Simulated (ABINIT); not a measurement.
# A GW chain in ABINIT: WS2 (Tungstenite), part 3 of 3

Wanted: ground state, empty states, screening and self-energy for WS2 (Tungstenite).

ABINIT 10.8.3; LDA and many-body steps on it, plane waves. Known limits of the many-body steps: not at the basis limit; no spin-orbit coupling.

So far. Step 4 (Empty states on the mesh, 4×4×4 mesh, 68 bands): On this mesh the gap is 1.296 eV. The earlier step found 1.096 eV, so this mesh misses an edge. Step 5 (Screening, 4×4×4 mesh, 62 bands, screening to 106.1 eV): Local fields lower ε∞ by 13 %.

## 6. Self-energy, 4×4×4 mesh, 62 bands, screening to 106.1 eV

The self-energy is evaluated for the states that the input lists, and the levels follow from it, in one-shot runs by the linearised quasiparticle equation.

This step: G0W0 on LDA, plane waves, norm-conserving pseudopotentials.

File run.abi:

```
acell 3*1.0 Angstrom
rprim 
  1.579000000014 0.911636075086 6.163333333296
  -1.579000000014 0.911636075086 6.163333333296
  0.000000000000 -1.823272150090 6.163333333308
ntypat 2
znucl 74 16
natom 3
typat 1 2 2
xred 
  0.000000000000 0.000000000000 0.000000000000
  0.249700000000 0.249700000000 0.249700000000
  0.419000000000 0.419000000000 0.419000000000
pp_dirpath "pseudos"
pseudos "W.upf, S.upf"
ecut 29
ngkpt 4 4 4
nshiftk 1
shiftk 0 0 0
kptopt 1
chksymbreak 0
istwfk *1
occopt 1
irdwfk 1
optdriver 4
nband 62
gwcalctyp 0
ecutsigx 29
symsigma 1
nkptgw 3
kptgw 
  0.5000000000 0.5000000000 0.5000000000
  0.2500000000 0.0000000000 0.0000000000
  0.0000000000 0.0000000000 0.0000000000
bdgw 
  11 15
  12 15
  12 15
ecuteps 3.9
irdscr 1
ppmodel 1
indata_prefix "in"
outdata_prefix "out"
tmpdata_prefix "tmp"
```

Command:

```console
OMP_NUM_THREADS=1 mpirun -n 8 abinit run.abi > log
```

Numbers of over 12 decimals in the logs are rounded to 6 here.

What it wrote:

```text
.Version 10.8.3 of ABINIT. v10.8.2 released Aug 2026.

 Symmetries : space group R3 m (#160); Bravais hR (rhombohedral)
[... echo of the input left out ...]
== DATASET  1 ==================================================================
-   mpi_nproc: 8, omp_nthreads: 1 (-1 if OMP is not activated)

--- !DatasetInfo
iteration_state: {dtset: 1, }
dimensions: {natom: 3, nkpt: 13, mband: 62, nsppol: 1, nspinor: 1, nspden: 1, mpw: 2699, }
cutoff_energies: {ecut:  29.0, pawecutdg:  -1.0, }
electrons: {nelect:   2.60000000E+01, charge:   0.00000000E+00, occopt:   1.00000000E+00, tsmear:   1.00000000E-02, }

 SIGMA: Calculation of the GW corrections

 Based on a program developped by R.W. Godby, V. Olevano, G. Onida, and L. Reining.
 Incorporated in ABINIT by V. Olevano, G.-M. Rignanese, and M. Torrent.
.Using double precision arithmetic ; gwpc =  8

[... cell and pseudopotentials left out ...]
--------------------------------------------------------------------------------

 ==== K-mesh for the wavefunctions ====
 Number of points in the irreducible wedge :    13
[... list of points left out ...]
 Together with  6 symmetry operations and time-reversal symmetry
 yields    64 points in the full Brillouin Zone.

 ==== Q-mesh for screening function ====
 Number of points in the irreducible wedge :    13
[... list of points left out ...]
 Together with  6 symmetry operations and time-reversal symmetry
 yields    64 points in the full Brillouin Zone.

 vcoul_init : cutoff-mode = AUXILIARY_FUNCTION
 q-points for optical limit:   1
     1)      0.000010    0.000020    0.000030
 setmesh: FFT mesh size selected  =    60x   60x   60
          total number of points  =       216000

 Number of electrons calculated from density =   26.0000; Expected =   26.0000
 average of density, n =  0.072378
 r_s =    1.4886
 omega_plasma =   25.9513 [eV]

 === KS Band Gaps ===
  >>>> For spin  1
   Minimum direct gap =   2.2809 [eV], located at k-point      :   0.5000  0.5000  0.5000
   Fundamental gap    =   1.2960 [eV], Top of valence bands at :   0.5000  0.5000  0.5000
                                       Bottom of conduction at :   0.2500  0.0000  0.0000
 SIGMA fundamental parameters:
 PLASMON POLE MODEL  1
 number of plane-waves for SigmaX                 2699
 number of plane-waves for SigmaC and W            137
 number of plane-waves for wavefunctions          2699
 number of bands                                    62
 number of independent spin polarizations            1
 number of spinorial components                      1
 number of k-points in IBZ                          13
 number of q-points in IBZ                          13
 number of symmetry operations                       6
 number of k-points in BZ                           64
 number of q-points in BZ                           64
 number of frequencies for dSigma/dE                 9
 frequency step for dSigma/dE [eV]                0.25
 number of omega for Sigma on real axis              0
 max omega for Sigma on real axis  [eV]           0.00
 zcut for avoiding poles [eV]                     0.10

 EPSILON^-1 parameters (SCR file):
 dimension of the eps^-1 matrix on file            137
 dimension of the eps^-1 matrix used               137
 number of plane-waves for wavefunctions          2699
 number of bands                                    62
 number of q-points in IBZ                          13
 number of frequencies                               2
 number of real frequencies                          1
 number of imag frequencies                          1

 matrix elements of self-energy operator (all in [eV])

 Perturbative Calculation

--- !SelfEnergy_ee
iteration_state: {dtset: 1, }
kpoint     : [   0.500,    0.500,    0.500, ]
spin       : 1
KS_gap     :    2.281
QP_gap     :    2.833
Delta_QP_KS:    0.552
data: !SigmaeeData |
     Band     E0 <VxcDFT>   SigX SigC(E0)      Z dSigC/dE  Sig(E)    E-E0       E
       11   7.055 -15.514 -17.620   2.180   0.786  -0.273 -15.456   0.059   7.113
       12   7.055 -15.514 -17.620   2.180   0.786  -0.273 -15.456   0.059   7.113
       13   9.318 -15.611 -16.370   1.081   0.788  -0.268 -15.357   0.253   9.572
       14  11.599 -15.140 -10.508  -3.609   0.788  -0.269 -14.335   0.805  12.405
       15  11.599 -15.140 -10.508  -3.609   0.788  -0.269 -14.335   0.805  12.405

--- !SelfEnergy_ee
iteration_state: {dtset: 1, }
kpoint     : [   0.250,    0.000,    0.000, ]
spin       : 1
KS_gap     :    2.911
QP_gap     :    3.606
Delta_QP_KS:    0.695
data: !SigmaeeData |
     Band     E0 <VxcDFT>   SigX SigC(E0)      Z dSigC/dE  Sig(E)    E-E0       E
       12   7.406 -13.781 -16.480   2.347   0.784  -0.276 -14.057  -0.276   7.129
       13   7.703 -14.735 -16.447   1.846   0.787  -0.270 -14.629   0.106   7.809
       14  10.614 -14.540 -10.195  -3.339   0.796  -0.256 -13.739   0.800  11.415
       15  11.311 -15.701 -11.082  -3.496   0.787  -0.270 -14.818   0.883  12.195

--- !SelfEnergy_ee
iteration_state: {dtset: 1, }
kpoint     : [   0.000,    0.000,    0.000, ]
spin       : 1
KS_gap     :    3.409
QP_gap     :    4.114
Delta_QP_KS:    0.705
data: !SigmaeeData |
     Band     E0 <VxcDFT>   SigX SigC(E0)      Z dSigC/dE  Sig(E)    E-E0       E
       12   7.773 -13.759 -16.448   2.292   0.785  -0.274 -14.071  -0.312   7.461
       13   8.075 -14.403 -15.808   1.552   0.791  -0.265 -14.287   0.116   8.190
       14  11.483 -15.059 -10.435  -3.585   0.790  -0.266 -14.238   0.821  12.304
       15  11.483 -15.059 -10.435  -3.585   0.790  -0.266 -14.238   0.821  12.304

== END DATASET(S) ==============================================================
================================================================================

 -outvars: echo values of variables after computation  --------
           etotal      0.0000000000E+00
            nband          62
             nkpt          13
          spgroup         160
 [... the other variables as echoed above ...]

 Calculation completed.
```

Run time: 7.1 s. Hardware: 8 MPI ranks of Arm Neoverse V2, shared host; peak memory 2.2 GiB; 56 s of CPU time.

This step gave:

```
G0W0 gap on the points computed              : 1.843 eV
starting gap on the mesh                     : 1.296 eV
k of the valence top                         : 0.5, 0.5, 0.5
k of the conduction bottom                   : 0.25, 0, 0
Z at the valence top                         : 0.788
Z at the conduction bottom                   : 0.796
least direct G0W0 gap on the computed points : 2.833 eV
```

The gap on the mesh goes from 1.30 eV to 1.84 eV, a correction of +0.55 eV. The start differs from the 1.10 eV found before because the two sample other k points.

Limits: finite bands, cutoff and mesh; no spin-orbit coupling. v1 is the top filled band, c1 the lowest empty one. The levels before and after the correction (eV, zero at the valence-band top of each column):

```csv
,conduction bottom,valence top
Kohn-Sham,1.30,0.00
G0W0,1.84,0.00
```

```csv
,level,energy (eV)
Kohn-Sham,(0.5 0.5 0.5) v3-v2,-2.264
Kohn-Sham,(0.5 0.5 0.5) v1,0.000
Kohn-Sham,(0.5 0.5 0.5) c1-c2,2.281
Kohn-Sham,(0.25 0 0) v2,-1.913
Kohn-Sham,(0.25 0 0) v1,-1.616
Kohn-Sham,(0.25 0 0) c1,1.296
Kohn-Sham,(0.25 0 0) c2,1.993
G0W0,(0.5 0.5 0.5) v3-v2,-2.459
G0W0,(0.5 0.5 0.5) v1,0.000
G0W0,(0.5 0.5 0.5) c1-c2,2.833
G0W0,(0.25 0 0) v2,-2.443
G0W0,(0.25 0 0) v1,-1.763
G0W0,(0.25 0 0) c1,1.843
G0W0,(0.25 0 0) c2,2.623
```

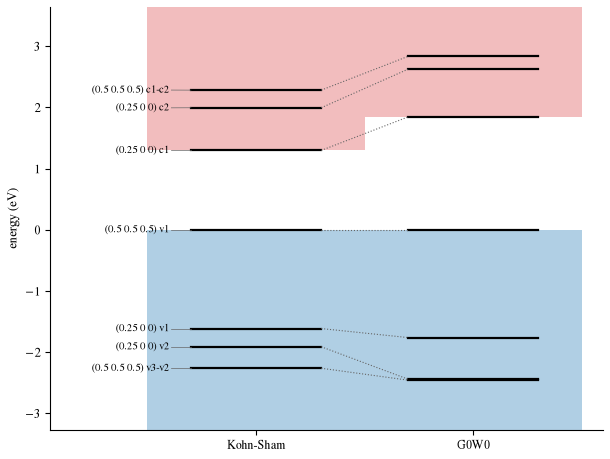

Levels before and after the correction. Shaded: valence and conduction bands.

## 7. Where the time went

Times are wall times on 8 MPI ranks of Arm Neoverse V2, shared host, good to a factor of about two.

| step | time | share | memory (GiB) |
| --- | --- | --- | --- |
| ground state | 42 s | 35 % | 0.87 |
| bands along the symmetry lines | 16 s | 14 % | 0.64 |
| empty states on the mesh | 17 s | 15 % | 0.64 |
| screening | 35 s | 30 % | 2.8 |
| self-energy | 7.1 s | 6 % | 2.2 |

## 8. Summary of results

* LDA gap: 0.94 eV, indirect
* G0W0 gap on the mesh: 1.84 eV
* G0W0 gap over the zone (rigid shift): 1.49 eV
* GW settings: 4×4×4 mesh, 62 bands, screening to 106.1 eV, Godby-Needs plasmon pole
* known limits: not at the basis limit; no spin-orbit coupling

What this shows: G0W0 moves the gap on the mesh from 1.30 eV to 1.84 eV (+0.55 eV), with Z of 0.79 and 0.80 at the edges. The mesh misses the band edges by 0.35 eV in all; a rigid shift gives 1.49 eV for the zone. Local fields lower the RPA ε∞ on this mesh from 11.99 to 10.40. Only 3 of the mesh's irreducible points were corrected, so a valley elsewhere could overtake. Bands and cutoff are finite, so the gap is not at the basis limit. The miss can reach some tenths of an eV and take either sign; the mesh is an error of its own. In the G0W0 run levels were corrected at 3 k points alone, so a gap called «on the mesh» is the least over those, and an edge elsewhere would be missed. A denser mesh or path gives a starting gap of 0.94 eV: the GW mesh misses a band edge, so its gaps are not the fundamental one. The many-body steps are scalar-relativistic: spin-orbit coupling is not in them.

[Paths, hosts, dates, memory and timing lines, banners, echoed tables and standing remarks are left out of the program output.]

[Logs are printed without paths, hosts, clocks, repeated set-up lines and the standing remarks that a program may print on its own settings, such as how far it seeks lower states.]

[Runs of the session that timed out or met a known fault of the program may be left out.]

[Hosts, paths, dates, database ids (printed as entryN), source tags and the programs' standing remarks are cut or masked in the printed files.]

[G0W0 gaps are taken among the corrected bands and points alone; a level outside them can change the order at an edge.]

[Where the unnamed code stands beside ABINIT at settings called matched, ABINIT's density can come from a denser mesh and the files from another edition; pairs whose starting gaps differed by over 0.03 eV were left out, so agreement reads better than it is.]
